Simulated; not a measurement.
# 7Li NMR of paramagnetic Li2MnP2O7

Wanted: contact shifts and dipolar anisotropies of 7Li, 31P and 17O in paramagnetic Li2MnP2O7 at 340 K.

Program: an electronic-structure code. Level of theory: DFT, PBEsol+U, plane-wave PAW, default files (PAW set soft_2), collinear spin, scalar-relativistic. Results are calculated unless marked as measured.

### 1. The structure

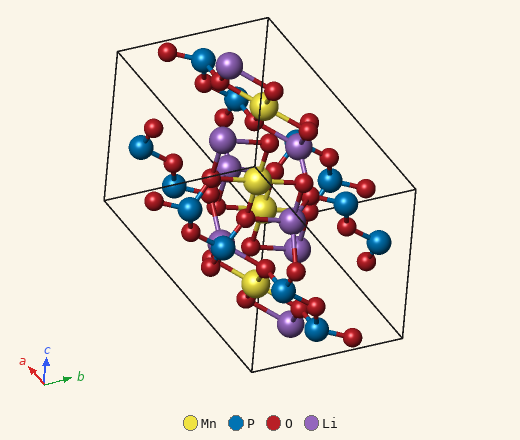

The starting structure, seen from a free direction (manganese yellow, phosphorus blue, oxygen red, lithium purple). This picture shows the conventional cell, with its axes. Some periodic images of atoms are drawn too.

The cell is a computed entry of the Materials Project; it need not be the form that is stable at ambient conditions. The atoms were relaxed beforehand at this level of theory at fixed cell, with all moments parallel.

### 2. All moments parallel

With all Mn moments parallel, the spin density at each nucleus is that of the fully magnetised paramagnet. A Hubbard U holds the open shell closer to the ion than the plain functional does, which changes how much spin reaches the ligands.

input.yaml

```yaml
crystal:
  lattice:
    - [6.816450345, 0.0, 0.0]
    - [0.0023288883, 7.2551717826, 0.0]
    - [3.4054422573, 3.6261283594, 6.5342325233]
  atoms:
    - { symbol: Mn, position: [0.999511736, 0.9994053569, 0.9997410752], spin: 5.0 }
    - { symbol: Mn, position: [0.0005478362, 0.4990865625, 0.0002624357], spin: 5.0 }
    - { symbol: P, position: [0.2032058688, 0.6376357668, 0.224658415] }
    - { symbol: P, position: [0.5723109077, 0.1379347078, 0.2245308069] }
    - { symbol: P, position: [0.4276967615, 0.8624419263, 0.7754740004] }
    - { symbol: P, position: [0.7968009357, 0.362318253, 0.7753417084] }
    - { symbol: O, position: [0.9302405387, 0.1916853331, 0.7663881113] }
    - { symbol: O, position: [0.3027080718, 0.0416550244, 0.7667360358] }
    - { symbol: O, position: [0.0697899296, 0.4581415817, 0.2335734977] }
    - { symbol: O, position: [0.6974497316, 0.3082214336, 0.2332818197] }
    - { symbol: O, position: [0.3024292202, 0.6921897129, 0.7667626419] }
    - { symbol: O, position: [0.9309975987, 0.5408550649, 0.7669410899] }
    - { symbol: O, position: [0.0689882792, 0.8078248191, 0.2331111833] }
    - { symbol: O, position: [0.6974277824, 0.9588055888, 0.2332099593] }
    - { symbol: O, position: [0.3323825588, 0.0586544128, 0.3831241586] }
    - { symbol: O, position: [0.2845966026, 0.5587018198, 0.3833465165] }
    - { symbol: O, position: [0.7154247596, 0.4421303431, 0.6166467191] }
    - { symbol: O, position: [0.6676169307, 0.9415821227, 0.6168685869] }
    - { symbol: O, position: [0.4193767151, 0.7499129691, 0.0001091357] }
    - { symbol: O, position: [0.5806252969, 0.2501337334, -0.0001064196] }
    - { symbol: Li, position: [0.2351585616, 0.235469202, 0.5293890012] }
    - { symbol: Li, position: [0.7646887855, 0.2648326396, 0.4706552602] }
    - { symbol: Li, position: [0.2352931174, 0.7353498444, 0.5297007003] }
    - { symbol: Li, position: [0.7647324735, 0.7650327813, 0.4702525606] }
magnetization:
  spin_polarized: true
kpoints:
  mp_grid: { grid: [4, 4, 4] }
scf:
  lower_state_search: "off"
  occupations: { method: fermi_dirac, width: 0.02 }
hamiltonian:
  xc: pbesol
  hubbard: [{ species: Mn, l: d, u_eff: 3.9 }]
output:
  efg:
    contact_densities: true
    quadrupole_moments_barn: { Mn: 0.33, O: -0.02558, Li: -0.0401 }
  forces: false
  write_density: true
  write_potential: true
  elf: true
  volumetric_format: npy
```

The run is started by

```console
> dft run input.yaml --threads 4 --pin off --max-ram 16384MiB --backend cpu --events-out ev --progress --plain --runs-dir out
```

Numbers of over 12 decimals in the logs are rounded to 6 here.

The program printed:

```text
[a pick of lines, long numbers rounded; other set-up, energy and force rows are left out]
Functional definition: PBEsol
Crystal: 24 atoms, lattice volume = 323.147 Å³
Basis set: ecut = 420 eV, 6299 PW (Γ)
Symmetry: 1 space group operations
Magnetic group: BNS 1.1 (UNI 1), of the structure as read, at distance tolerance 6.9e-5 Å
k-points: 36 of 64 (time reversal used)
Functional: x = pbesol(κ = 0.804, μ = 0.123457), c = pbesol(β = 0.046)
SCF iter   1: F=—  HF=-19416.056771 eV  |F-HF|=—  |Δ(HF+E_count)|=         —  Δρ=3.06e-1 (↑9.44e-2 ↓3.06e-1)  dr2=6.93e2  dr2_m=4.21e1  M=1.983 μB ∫|m|=2.138 μB  β_m=0.30  ethr=3.10e-3  ⟨swp⟩=7.1  Hψ=34170  notcnv=0  defer=399
preconditioner: auto → Kerker (q_TF=auto, 2.390 Å⁻¹)  [metal: Δε(μ)=0.013 eV  Ē_g=15.130 eV  σ=0.020 eV  W_gap=0.16  n_scr=68 (ndim 8)  ℏωp=22.8 eV  f_vac=0.086  D(μ)=7.26/eV (n_scr^D=40)]
SCF iter   2: F=—  HF=-19386.219898 eV  |F-HF|=—  |Δ(HF+E_count)|=    2.98e1  Δρ=6.91e-2 (↑6.91e-2 ↓5.90e-2)  dr2=3.61e1  dr2_m=3.06e-1  M=10.000 μB ∫|m|=10.005 μB  β_m=0.30  ethr=3.10e-3  ⟨swp⟩=6.1  Hψ=20241  notcnv=0  defer=1518
preconditioner: auto → Resta (q_TF=auto, 2.390 Å⁻¹)  ε∞=3.2  [insulator: Δε(μ)=1.002 eV  Ē_g=15.275 eV  σ=0.020 eV  W_gap=1.00  n_scr=68 (ndim 8)  ℏωp=22.4 eV  f_vac=0.079  D(μ)=0.00/eV (n_scr^D=0)  ε∞_Penn≈3.2]
SCF iter   3: F=—  HF=-19377.574895 eV  |F-HF|=—  |Δ(HF+E_count)|=    8.65e0  Δρ=3.42e-2 (↑3.34e-2 ↓3.42e-2)  dr2=1.02e1  dr2_m=6.51e-2  M=10.000 μB ∫|m|=10.006 μB  β_m=0.30  ethr=3.10e-3  ⟨swp⟩=5.0  Hψ=15340  notcnv=0  defer=1437
SCF iter   4: F=—  HF=-19375.672408 eV  |F-HF|=—  |Δ(HF+E_count)|=    1.90e0  Δρ=2.00e-2 (↑1.61e-2 ↓2.00e-2)  dr2=2.84e0  dr2_m=9.04e-2  M=10.000 μB ∫|m|=10.008 μB  β_m=0.44  ethr=3.10e-3  ⟨swp⟩=3.0  Hψ=14595  notcnv=0  defer=1440
SCF iter   5: F=—  HF=-19375.683821 eV  |F-HF|=—  |Δ(HF+E_count)|=   1.14e-2  Δρ=8.21e-3 (↑6.69e-3 ↓8.21e-3)  dr2=4.99e-1  dr2_m=3.10e-2  M=10.000 μB ∫|m|=10.012 μB  β_m=0.66  ethr=1.95e-3  ⟨swp⟩=3.4  Hψ=13132  notcnv=0  defer=1437
SCF iter   6: F=—  HF=-19375.839024 eV  |F-HF|=—  |Δ(HF+E_count)|=   1.55e-1  Δρ=1.39e-3 (↑1.39e-3 ↓1.25e-3)  dr2=2.47e-2  dr2_m=1.69e-4  M=10.000 μB ∫|m|=10.018 μB  β_m=0.75  ethr=3.42e-4  ⟨swp⟩=4.3  Hψ=13159  notcnv=0  defer=1431
SCF iter   7: F=—  HF=-19375.856166 eV  |F-HF|=—  |Δ(HF+E_count)|=   1.71e-2  Δρ=1.12e-3 (↑1.12e-3 ↓1.06e-3)  dr2=1.34e-2  dr2_m=9.43e-5  M=10.000 μB ∫|m|=10.018 μB  β_m=0.67  ethr=1.69e-5  ⟨swp⟩=4.0  Hψ=12567  notcnv=0  defer=1431
SCF iter   8: F=—  HF=-19375.857669 eV  |F-HF|=—  |Δ(HF+E_count)|=   1.50e-3  Δρ=2.86e-4 (↑2.71e-4 ↓2.86e-4)  dr2=1.46e-3  dr2_m=2.52e-6  M=10.000 μB ∫|m|=10.018 μB  β_m=0.84  ethr=9.21e-6  ⟨swp⟩=3.2  Hψ=11627  notcnv=0  defer=1431
SCF iter   9: F=—  HF=-19375.860445 eV  |F-HF|=—  |Δ(HF+E_count)|=   2.78e-3  Δρ=7.90e-5 (↑7.90e-5 ↓7.80e-5)  dr2=1.13e-4  dr2_m=2.65e-7  M=10.000 μB ∫|m|=10.018 μB  β_m=0.87  ethr=1.00e-6  ⟨swp⟩=3.1  Hψ=10219  notcnv=0  defer=1431
SCF iter  10: F=—  HF=-19375.860621 eV  |F-HF|=—  |Δ(HF+E_count)|=   1.76e-4  Δρ=7.87e-5 (↑7.87e-5 ↓6.09e-5)  dr2=4.38e-5  dr2_m=1.27e-6  M=10.000 μB ∫|m|=10.018 μB  β_m=0.71  ethr=7.72e-8  ⟨swp⟩=3.0  Hψ=11458  notcnv=0  defer=1431
SCF iter  11: F=—  HF=-19375.860485 eV  |F-HF|=—  |Δ(HF+E_count)|=   1.36e-4  Δρ=1.67e-5 (↑1.67e-5 ↓1.32e-5)  dr2=3.14e-6  dr2_m=8.10e-8  M=10.000 μB ∫|m|=10.018 μB  β_m=0.86  ethr=3.00e-8  ⟨swp⟩=2.2  Hψ=11024  notcnv=0  defer=1431
SCF iter  12: F=—  HF=-19375.860492 eV  |F-HF|=—  |Δ(HF+E_count)|=   7.05e-6  Δρ=1.25e-5 (↑1.25e-5 ↓9.40e-6)  dr2=1.11e-6  dr2_m=3.35e-8  M=10.000 μB ∫|m|=10.018 μB  β_m=0.71  ethr=2.15e-9  ⟨swp⟩=2.9  Hψ=11492  notcnv=0  defer=1431
SCF iter  13: F=—  HF=-19375.860492 eV  |F-HF|=—  |Δ(HF+E_count)|=   1.98e-8  Δρ=3.40e-6 (↑3.40e-6 ↓2.56e-6)  dr2=1.32e-7  dr2_m=1.58e-9  M=10.000 μB ∫|m|=10.018 μB  β_m=0.69  ethr=7.58e-10  ⟨swp⟩=2.4  Hψ=11324  notcnv=0  defer=1431
SCF iter  14: F=-19375.860493 eV  HF=-19375.860493 eV  |F-HF|=2.11e-8  |Δ(HF+E_count)|=   1.97e-7  Δρ=1.44e-6 (↑1.44e-6 ↓9.60e-7)  dr2=1.58e-8  dr2_m=8.95e-10  M=10.000 μB ∫|m|=10.018 μB  ethr=6.85e-11  ⟨swp⟩=15.6  Hψ=42131  notcnv=0
SCF 1 converged in 14 iterations: F = -19375.860493 eV  dr2 = 1.58e-8
SCF converged after 14 iterations
Magnetization: 10.0000 μB (78.0000 up, 68.0000 down)
Absolute magnetization: 10.0189 μB (∫|ρ↑−ρ↓|, with the PAW one-centre terms)
Per-site moments (μB) at R_I (Å): [(4.069911, 0.848229), (4.069965, 0.848229), (0.00326724, 0.622074), (0.00326535, 0.622062), (0.00326574, 0.622055), (0.00326602, 0.622064), (0.020760, 0.637648), (0.020735, 0.637598), (0.020751, 0.637658), (0.020747, 0.637588), (0.020793, 0.637626), (0.020734, 0.637555), (0.020748, 0.637545), (0.020774, 0.637617), (0.00384854, 0.622062), (0.00384492, 0.622074), (0.00384415, 0.622064), (0.00384886, 0.622055), (0.000513222, 0.672217), (0.000514357, 0.672228), (0.000273544, 0.848193), (0.000273868, 0.848686), (0.000275762, 0.847935), (0.000275849, 0.847790)]
Free energy (F): -19375.860493 eV
Fermi energy:    4.675630 eV
--- PAW observables at the nuclei: V_zz in 10²¹ V/m², potentials from the cell's mean, atoms counted from 1 ---
  atom   1  Mn V_zz =   +17.053244   η = 0.0454   by run symmetry: allowed   C_q = +136.0740 MHz
[...]
atom   6  P  V_zz =    +4.981240   η = 0.6589   by run symmetry: allowed
            electrostatic potential = -1486.970361 V   contact ρ = 15950.250400 e/Å³   contact ρ_s (e/Å³): all electrons +0.202235, valence +0.198679
  atom   7  O  V_zz =    +8.382352   η = 0.5063   by run symmetry: allowed   C_q = -5.1847 MHz
            electrostatic potential = -618.034580 V   contact ρ = 2142.613956 e/Å³   contact ρ_s (e/Å³): all electrons +0.372842, valence +0.406523
  atom   8  O  V_zz =    +8.382470   η = 0.5061   by run symmetry: allowed   C_q = -5.1847 MHz
            electrostatic potential = -618.035534 V   contact ρ = 2142.616768 e/Å³   contact ρ_s (e/Å³): all electrons +0.373887, valence +0.407476
  atom   9  O  V_zz =    +8.385215   η = 0.5058   by run symmetry: allowed   C_q = -5.1864 MHz
            electrostatic potential = -618.034487 V   contact ρ = 2142.614131 e/Å³   contact ρ_s (e/Å³): all electrons +0.372457, valence +0.406133
  atom  10  O  V_zz =    +8.385425   η = 0.5057   by run symmetry: allowed   C_q = -5.1866 MHz
            electrostatic potential = -618.034588 V   contact ρ = 2142.614579 e/Å³   contact ρ_s (e/Å³): all electrons +0.374358, valence +0.407952
  atom  11  O  V_zz =    +8.386670   η = 0.5058   by run symmetry: allowed   C_q = -5.1873 MHz
            electrostatic potential = -618.035113 V   contact ρ = 2142.608183 e/Å³   contact ρ_s (e/Å³): all electrons +0.374281, valence +0.407966
  atom  12  O  V_zz =    +8.383485   η = 0.5073   by run symmetry: allowed   C_q = -5.1854 MHz
            electrostatic potential = -618.035209 V   contact ρ = 2142.613454 e/Å³   contact ρ_s (e/Å³): all electrons +0.374608, valence +0.408157
  atom  13  O  V_zz =    +8.381079   η = 0.5076   by run symmetry: allowed   C_q = -5.1839 MHz
            electrostatic potential = -618.034813 V   contact ρ = 2142.613186 e/Å³   contact ρ_s (e/Å³): all electrons +0.374945, valence +0.408513
  atom  14  O  V_zz =    +8.382921   η = 0.5065   by run symmetry: allowed   C_q = -5.1850 MHz
            electrostatic potential = -618.036066 V   contact ρ = 2142.610251 e/Å³   contact ρ_s (e/Å³): all electrons +0.373871, valence +0.407532
  atom  15  O  V_zz =    +8.065895   η = 0.1508   by run symmetry: allowed   C_q = -4.9889 MHz
            electrostatic potential = -618.558380 V   contact ρ = 2143.108960 e/Å³   contact ρ_s (e/Å³): all electrons +0.042597, valence +0.050168
  atom  16  O  V_zz =    +8.064155   η = 0.1515   by run symmetry: allowed   C_q = -4.9879 MHz
            electrostatic potential = -618.558825 V   contact ρ = 2143.109525 e/Å³   contact ρ_s (e/Å³): all electrons +0.042550, valence +0.050114
  atom  17  O  V_zz =    +8.063908   η = 0.1515   by run symmetry: allowed   C_q = -4.9877 MHz
            electrostatic potential = -618.558532 V   contact ρ = 2143.108703 e/Å³   contact ρ_s (e/Å³): all electrons +0.042551, valence +0.050113
  atom  18  O  V_zz =    +8.065047   η = 0.1508   by run symmetry: allowed   C_q = -4.9884 MHz
            electrostatic potential = -618.558424 V   contact ρ = 2143.109286 e/Å³   contact ρ_s (e/Å³): all electrons +0.042600, valence +0.050172
  atom  19  O  V_zz =   +12.881697   η = 0.5312   by run symmetry: allowed   C_q = -7.9676 MHz
            electrostatic potential = -617.042370 V   contact ρ = 2142.111468 e/Å³   contact ρ_s (e/Å³): all electrons +0.017274, valence +0.017581
  atom  20  O  V_zz =   +12.881883   η = 0.5313   by run symmetry: allowed   C_q = -7.9677 MHz
            electrostatic potential = -617.042698 V   contact ρ = 2142.111629 e/Å³   contact ρ_s (e/Å³): all electrons +0.017275, valence +0.017584
  atom  21  Li V_zz =    +0.175534   η = 0.9372   by run symmetry: allowed   C_q = -0.1702 MHz
            electrostatic potential = -166.254660 V   contact ρ = 92.894416 e/Å³   contact ρ_s (e/Å³): all electrons +0.003246, valence +0.003161
  atom  22  Li V_zz =    +0.175734   η = 0.9387   by run symmetry: allowed   C_q = -0.1704 MHz
            electrostatic potential = -166.250263 V   contact ρ = 92.893714 e/Å³   contact ρ_s (e/Å³): all electrons +0.003240, valence +0.003155
  atom  23  Li V_zz =    +0.177597   η = 0.9249   by run symmetry: allowed   C_q = -0.1722 MHz
            electrostatic potential = -166.256457 V   contact ρ = 92.894706 e/Å³   contact ρ_s (e/Å³): all electrons +0.003267, valence +0.003183
  atom  24  Li V_zz =    +0.177388   η = 0.9235   by run symmetry: allowed   C_q = -0.1720 MHz
            electrostatic potential = -166.260692 V   contact ρ = 92.895471 e/Å³   contact ρ_s (e/Å³): all electrons +0.003273, valence +0.003188
--- Band table (eV; the first three rows and the last of 72) ---
  k-point 0 ↑: bands = ["-77.2525", "-77.2521", "-46.4078", "-46.4038", "-46.0026", "-46.0017", "-45.9980", "-45.9975", "-39.7166", "-39.7129", "-39.7110", "-39.7075", "-18.3845", "-18.2585", "-17.1659", "-17.0628", "-15.8856", "-15.6938", "-15.3570", "-15.1443", "-15.1338", "-15.0855", "-14.9684", "-14.9622", "-14.9477", "-14.8755", "-6.7687", "-6.7679", "-5.0816", "-3.9604", "-3.8921", "-3.8124", "-3.5401", "-3.052 [...]
  k-point 1 ↑: bands = ["-77.2525", "-77.2521", "-46.4078", "-46.4038", "-46.0026", "-46.0017", "-45.9980", "-45.9975", "-39.7166", "-39.7129", "-39.7111", "-39.7075", "-18.3614", "-18.2851", "-17.1312", "-17.0945", "-15.8442", "-15.7416", "-15.3685", "-15.1317", "-15.1274", "-15.0921", "-14.9990", "-14.9656", "-14.8957", "-14.8862", "-6.8217", "-6.7319", "-5.0484", "-3.9490", "-3.8410", "-3.8171", "-3.6217", "-3.069 [...]
  k-point 2 ↑: bands = ["-77.2525", "-77.2521", "-46.4078", "-46.4038", "-46.0026", "-46.0017", "-45.9980", "-45.9975", "-39.7166", "-39.7129", "-39.7111", "-39.7075", "-18.3366", "-18.3096", "-17.1974", "-17.0205", "-15.8078", "-15.7946", "-15.3789", "-15.1201", "-15.1161", "-15.1035", "-15.0100", "-14.9596", "-14.8994", "-14.8684", "-6.8736", "-6.6951", "-5.0142", "-3.9347", "-3.8222", "-3.7817", "-3.6951", "-3.085 [...]
  k-point 35 ↓: bands = ["-72.3083", "-72.3082", "-41.6049", "-41.6049", "-41.1162", "-41.1161", "-41.1137", "-41.1135", "-39.7157", "-39.7121", "-39.7106", "-39.7071", "-18.3225", "-18.2739", "-17.1261", "-16.9847", "-15.8147", "-15.7235", "-15.1943", "-15.1734", "-15.0538", "-15.0229", "-14.9502", "-14.9074", "-14.8785", "-14.8197", "-6.7807", "-6.6903", "-4.4316", "-4.4064", "-3.4625", "-3.3471", "-2.7812", "-2.77 [...]
Occupation matrices written to <dir>
```

The job ended after 2.5 min (4 threads of Arm Neoverse V1, shared host; peak memory 2.3 GiB).

The cell holds 10.00 μB on 2 Mn, so S = 2.50. The contact field is B = (2μ₀/3) μB ρ_s, 7.769 T for 1 e/Å³, and A_iso = γB/(2πS) sums over all ions. The valence part leaves out the polarisation of the shells that the files keep in the core (H has none; for Li and Na most or all inner electrons count as valence):

| site | atom | atoms in cell | links to Mn | field (T) | valence part (T) | A_iso (MHz) |
| --- | --- | --- | --- | --- | --- | --- |
| Li | 21 | 4 | 1 Mn through links of 96° (2) | 0.0252 | 0.0246 | 0.167 |
| P | 3 | 4 | 2 Mn through links of 123° (2) | 1.57 | 1.54 | 10.8 |
| O(1) | 7 | 5 | bonded to 1 Mn at 2.06 Å | 2.90 | 3.16 | -6.69 |
| O(2) | 10 | 3 | bonded to 1 Mn at 2.06 Å | 2.91 | 3.17 | -6.72 |
| O(3) | 15 | 4 | no Mn within 3.2 Å | 0.331 | 0.390 | -0.764 |
| O(4) | 19 | 2 | no Mn within 3.2 Å | 0.134 | 0.137 | -0.310 |

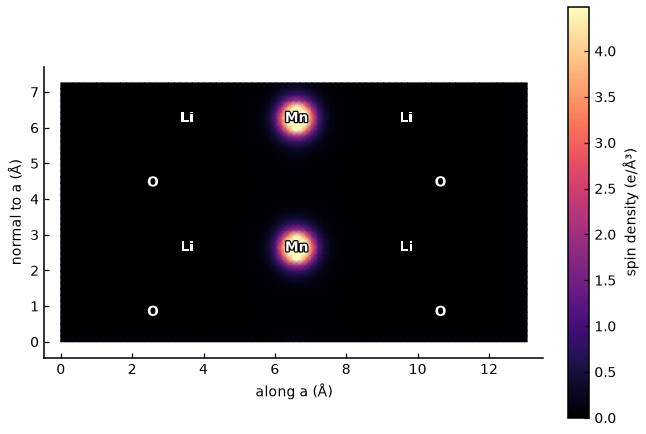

Spin density in the ac plane of the conventional cell at fractional y = 0.249, with atoms of Mn and O and Li within 0.2 Å of it. The map starts off the cell's origin, so that atoms lie inside it.

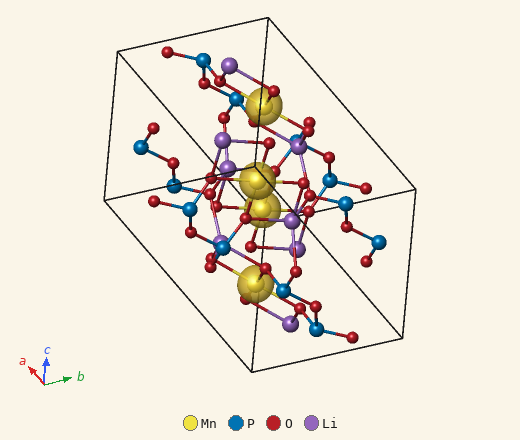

Surface of spin density = 0.55 e/Å³, which holds about 70 % of the integral of its size.

(Part 1 of 2 ends here.)

[Logs are printed without paths, hosts, clocks, repeated set-up lines and the standing remarks that a program may print on its own settings, such as how far it seeks lower states.]

[Hosts, paths, dates, database ids (printed as entryN), source tags and the programs' standing remarks are cut or masked in the printed files.]
